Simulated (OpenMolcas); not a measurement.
**Run report: Co⁴⁺, multiconfigurational calculation**

Co⁴⁺, among 3 point charges of −3 e at 2.23 Å, trigonal planar (D3h), whose field is part of the energies. Computed at this level: state-averaged SS-CASPT2, IPEA shift 0.25, imaginary shift 0.1 hartree, closed shells 3s 3p correlated, active space 5 electrons in the shell 3d, basis ANO-RCC-VDZP, DKH2 scalar Hamiltonian, spin-orbit coupling by RASSI with atomic mean-field integrals (OpenMolcas).

**Output (extracts)**
```
--- CASPT2 ---
Orbital specifications:
      -----------------------

      Symmetry species                           1
                                                 a
      Frozen orbitals                            5
      Inactive orbitals                          4
      Active orbitals                            5
      Secondary orbitals                        20
      Deleted orbitals                           0
      Number of basis functions                 34
Type of calculation                        SS-CASPT2
      Fock operator                              state-specific
      IPEA shift                                 0.25
      Real shift                                 0.00
      Imaginary shift                            0.10
      The input orbitals will be transformed to quasi-canonical
Reference energy:       -1396.5798616850
      E2 (Non-variational):      -0.2481130361
      Shift correction:          -0.0000457388
      E2 (Variational):          -0.2481587749
      Total energy:           -1396.8280204600
      Residual norm:              0.0000001888
      Reference weight:           0.96904
      Contributions to the CASPT2 correlation energy
      Active & Virtual Only:         -0.0451108387
      One Inactive Excited:          -0.1310432099
      Two Inactive Excited:          -0.0719589876
::    CASPT2 Root  1     Total energy:  -1396.82802046
--- CASPT2 ---
Orbital specifications:
      -----------------------

      Symmetry species                           1
                                                 a
      Frozen orbitals                            5
      Inactive orbitals                          4
      Active orbitals                            5
      Secondary orbitals                        20
      Deleted orbitals                           0
      Number of basis functions                 34
Type of calculation                        SS-CASPT2
      Fock operator                              state-specific
      IPEA shift                                 0.25
      Real shift                                 0.00
      Imaginary shift                            0.10
      The input orbitals will be transformed to quasi-canonical
Reference energy:       -1396.3920616021
      E2 (Non-variational):      -0.2586679104
      Shift correction:          -0.0000518664
      E2 (Variational):          -0.2587197768
      Total energy:           -1396.6507813789
      Residual norm:              0.0000004399
      Reference weight:           0.96698
      Contributions to the CASPT2 correlation energy
      Active & Virtual Only:         -0.0479939990
      One Inactive Excited:          -0.1396071545
      Two Inactive Excited:          -0.0710667568
Reference energy:       -1396.3920526691
      E2 (Non-variational):      -0.2586480163
      Shift correction:          -0.0000518606
      E2 (Variational):          -0.2586998768
      Total energy:           -1396.6507525459
      Residual norm:              0.0000004393
      Reference weight:           0.96699
      Contributions to the CASPT2 correlation energy
      Active & Virtual Only:         -0.0479734118
      One Inactive Excited:          -0.1396075398
      Two Inactive Excited:          -0.0710670646
::    CASPT2 Root  1     Total energy:  -1396.65078138
::    CASPT2 Root  2     Total energy:  -1396.65075255
::    CASPT2 Root  3     Total energy:  -1396.65042941
::    CASPT2 Root  4     Total energy:  -1396.65045001
::    CASPT2 Root  5     Total energy:  -1396.64832217
::    CASPT2 Root  6     Total energy:  -1396.64832222
::    CASPT2 Root  7     Total energy:  -1396.64679240
::    CASPT2 Root  8     Total energy:  -1396.64431175
::    CASPT2 Root  9     Total energy:  -1396.64428500
::    CASPT2 Root 10     Total energy:  -1396.63856096
::    CASPT2 Root 11     Total energy:  -1396.63856097
::    CASPT2 Root 12     Total energy:  -1396.62760056
::    CASPT2 Root 13     Total energy:  -1396.61739656
::    CASPT2 Root 14     Total energy:  -1396.61745154
::    CASPT2 Root 15     Total energy:  -1396.60704654
::    CASPT2 Root 16     Total energy:  -1396.60099585
::    CASPT2 Root 17     Total energy:  -1396.60099593
::    CASPT2 Root 18     Total energy:  -1396.53140661
::    CASPT2 Root 19     Total energy:  -1396.52535569
::    CASPT2 Root 20     Total energy:  -1396.52535572
::    CASPT2 Root 21     Total energy:  -1396.52336338
::    CASPT2 Root 22     Total energy:  -1396.52338899
::    CASPT2 Root 23     Total energy:  -1396.51766450
::    CASPT2 Root 24     Total energy:  -1396.51761425
--- CASPT2 ---
Orbital specifications:
      -----------------------

      Symmetry species                           1
                                                 a
      Frozen orbitals                            5
      Inactive orbitals                          4
      Active orbitals                            5
      Secondary orbitals                        20
      Deleted orbitals                           0
      Number of basis functions                 34
Type of calculation                        SS-CASPT2
      Fock operator                              state-specific
      IPEA shift                                 0.25
      Real shift                                 0.00
      Imaginary shift                            0.10
      The input orbitals will be transformed to quasi-canonical
Reference energy:       -1396.3088386586
      E2 (Non-variational):      -0.2560912480
      Shift correction:          -0.0000500503
      E2 (Variational):          -0.2561412983
      Total energy:           -1396.5649799569
      Residual norm:              0.0000002491
      Reference weight:           0.96765
      Contributions to the CASPT2 correlation energy
      Active & Virtual Only:         -0.0447762163
      One Inactive Excited:          -0.1481876011
      Two Inactive Excited:          -0.0631274305
Reference energy:       -1396.3088296309
      E2 (Non-variational):      -0.2565246025
      Shift correction:          -0.0000506552
      E2 (Variational):          -0.2565752577
      Total energy:           -1396.5654048886
      Residual norm:              0.0000002611
      Reference weight:           0.96748
      Contributions to the CASPT2 correlation energy
      Active & Virtual Only:         -0.0449343401
      One Inactive Excited:          -0.1483162719
      Two Inactive Excited:          -0.0632739905
::    CASPT2 Root  1     Total energy:  -1396.56497996
::    CASPT2 Root  2     Total energy:  -1396.56540489
::    CASPT2 Root  3     Total energy:  -1396.56540221
::    CASPT2 Root  4     Total energy:  -1396.56493608
::    CASPT2 Root  5     Total energy:  -1396.56486017
::    CASPT2 Root  6     Total energy:  -1396.56453623
::    CASPT2 Root  7     Total energy:  -1396.56453225
::    CASPT2 Root  8     Total energy:  -1396.56404025
::    CASPT2 Root  9     Total energy:  -1396.56403833
::    CASPT2 Root 10     Total energy:  -1396.56267133
::    CASPT2 Root 11     Total energy:  -1396.56267133
::    CASPT2 Root 12     Total energy:  -1396.56275043
::    CASPT2 Root 13     Total energy:  -1396.56275047
::    CASPT2 Root 14     Total energy:  -1396.55080755
::    CASPT2 Root 15     Total energy:  -1396.55084077
::    CASPT2 Root 16     Total energy:  -1396.54823855
::    CASPT2 Root 17     Total energy:  -1396.54823863
::    CASPT2 Root 18     Total energy:  -1396.54984114
::    CASPT2 Root 19     Total energy:  -1396.54628957
::    CASPT2 Root 20     Total energy:  -1396.54627935
::    CASPT2 Root 21     Total energy:  -1396.54016852
::    CASPT2 Root 22     Total energy:  -1396.53746421
::    CASPT2 Root 23     Total energy:  -1396.53746414
::    CASPT2 Root 24     Total energy:  -1396.52658844
::    CASPT2 Root 25     Total energy:  -1396.52658601
::    CASPT2 Root 26     Total energy:  -1396.52894071
::    CASPT2 Root 27     Total energy:  -1396.52904075
::    CASPT2 Root 28     Total energy:  -1396.52584496
::    CASPT2 Root 29     Total energy:  -1396.52584065
::    CASPT2 Root 30     Total energy:  -1396.52763081
```

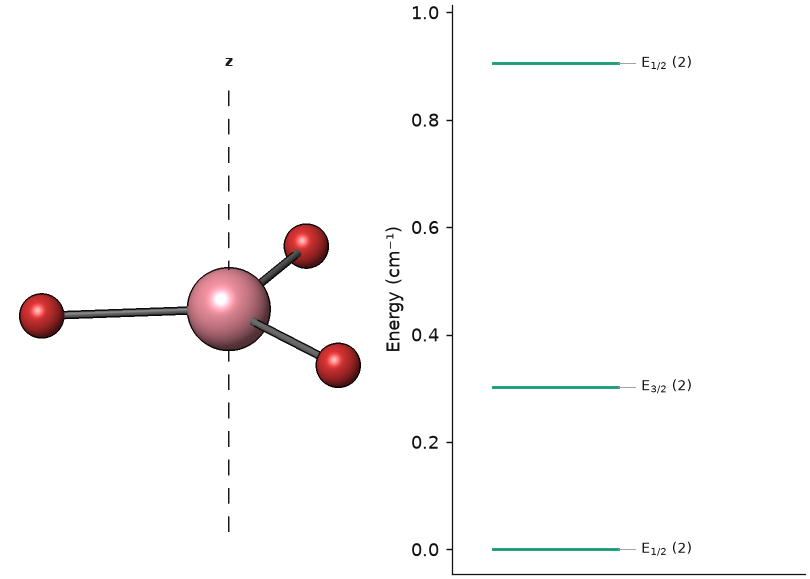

Fig. 1: Co⁴⁺ (3d⁵) among 3 point charges of −3 e at 2.23 Å, arranged as: trigonal planar (D3h), with its levels. Labels give the representation in O, Td, D4 or D3 as the site allows (double group for half-integer spin) where it could be assigned and, in brackets, the degeneracy; spin-free states, where drawn, share the zero of the spin-orbit levels. The ground level is E₁/₂, a Kramers doublet, 100 % from states of spin multiplicity 6. Its principal g values are 2.00, 6.01 and 6.01, easy-plane. The next level lies at 0.30 cm⁻¹ (E₃/₂).

**The input**
```
&GATEWAY
Coord
1

Co 0.0 0.0 0.0
Basis=ANO-RCC-VDZP
Group=NoSym
NoMove
AngMom=0.0 0.0 0.0
AMFI
XField
3 Angstrom 0
2.230000 0.000000 0.000000 -3.000000
-1.115000 1.931237 0.000000 -3.000000
-1.115000 -1.931237 0.000000 -3.000000
&SEWARD
&RASSCF
FileOrb=start.orb
Symmetry=1
Spin=6
nActEl=5 0 0
Inactive=9
Ras2=5
CIRoot=1 1 1
SDav=1
CIMx=300
Iter=120 100
PrWF=0.3
OrbListing=Nothing
MaxOrb=0
>>> COPY $Project.JobIph JOB001
&RASSCF
FileOrb=start.orb
Symmetry=1
Spin=4
nActEl=5 0 0
Inactive=9
Ras2=5
CIRoot=24 24 1
SDav=24
CIMx=300
Iter=120 100
PrWF=0.3
OrbListing=Nothing
MaxOrb=0
>>> COPY $Project.JobIph JOB002
&RASSCF
FileOrb=start.orb
Symmetry=1
Spin=2
nActEl=5 0 0
Inactive=9
Ras2=5
CIRoot=75 75 1
SDav=75
CIMx=300
Iter=120 100
PrWF=0.3
OrbListing=Nothing
MaxOrb=0
>>> COPY $Project.JobIph JOB003
&RASSI
NrOfJobIphs=3 1 24 75
1
1 2 3 4 5 6 7 8 9 10 11 12 13 14 15 16 17 18 19 20 21 22 23 24
1 2 3 4 5 6 7 8 9 10 11 12 13 14 15 16 17 18 19 20 21 22 23 24 25 26 27
28 29 30 31 32 33 34 35 36 37 38 39 40 41 42 43 44 45 46 47 48 49 50 51
52 53 54 55 56 57 58 59 60 61 62 63 64 65 66 67 68 69 70 71 72 73 74 75
IphNames
JOB001
JOB002
JOB003
EJob
SpinOrbit
DIPRint=1.0
SOCoupling=1000.0
Subsets=2
Property=9
'ANGMOM' 1 'ANGMOM' 2 'ANGMOM' 3 'MLTPL  1' 1 'MLTPL  1' 2 'MLTPL  1' 3
'AMFI' 1 'AMFI' 2 'AMFI' 3
SOProperty=3
'ANGMOM' 1 'ANGMOM' 2 'ANGMOM' 3
>>> COPY JOB001 $Project.JobIph
&CASPT2
Multistate=1 1
Frozen=5
IPEA=0.25
Imaginary=0.1
MaxIter=60
WThr=0.0 0.3 0.05
PrWF=0.5
NoMix
>>> COPY JOB002 $Project.JobIph
&CASPT2
Multistate=24 1 2 3 4 5 6 7 8 9 10 11 12 13 14 15 16 17 18 19 20 21 22
23 24
NoMult
Frozen=5
IPEA=0.25
Imaginary=0.1
MaxIter=60
WThr=0.0 0.3 0.05
PrWF=0.5
NoMix
>>> COPY JOB003 $Project.JobIph
&CASPT2
Multistate=75 1 2 3 4 5 6 7 8 9 10 11 12 13 14 15 16 17 18 19 20 21 22
23 24 25 26 27 28 29 30 31 32 33 34 35 36 37 38 39 40 41 42 43 44 45 46
47 48 49 50 51 52 53 54 55 56 57 58 59 60 61 62 63 64 65 66 67 68 69 70
71 72 73 74 75
NoMult
Frozen=5
IPEA=0.25
Imaginary=0.1
MaxIter=60
WThr=0.0 0.3 0.05
PrWF=0.5
NoMix
```

The file start.orb holds starting orbitals from an earlier step. A driver script formed the levels outside the program, from RASSI's spin-orbit matrix and the CASPT2 energies (for multi-state variants, the effective Hamiltonian), averaged over the components of each term or state. The log and the time are those of the CASPT2 step.

Command:
```bash
OMP_NUM_THREADS=1 MOLCAS_MEM=1689 MOLCAS_PROJECT=a pymolcas a.inp > a.log  # once for each step of the input, in one work folder
```

**Results in brief**

- outcome: converged
- energy of the lowest spin-free term: −1396.82802 hartree
- energy of the lowest spin-orbit level: −1396.82828 hartree
- CASPT2 correlation energy: −0.2482 hartree
- largest spread among components of a term: 22.0 cm⁻¹
- lowest reference weight: 0.960
- hardware: 1 thread of Arm Neoverse V2, 24 GiB of memory available, shared host
- wall time: 7.1 s
- peak memory: 0.35 GiB

**Remarks**

Caveats: point charges lack covalency, field too small at true ligand charges; small active space favours high spin, ground spin may be wrong.
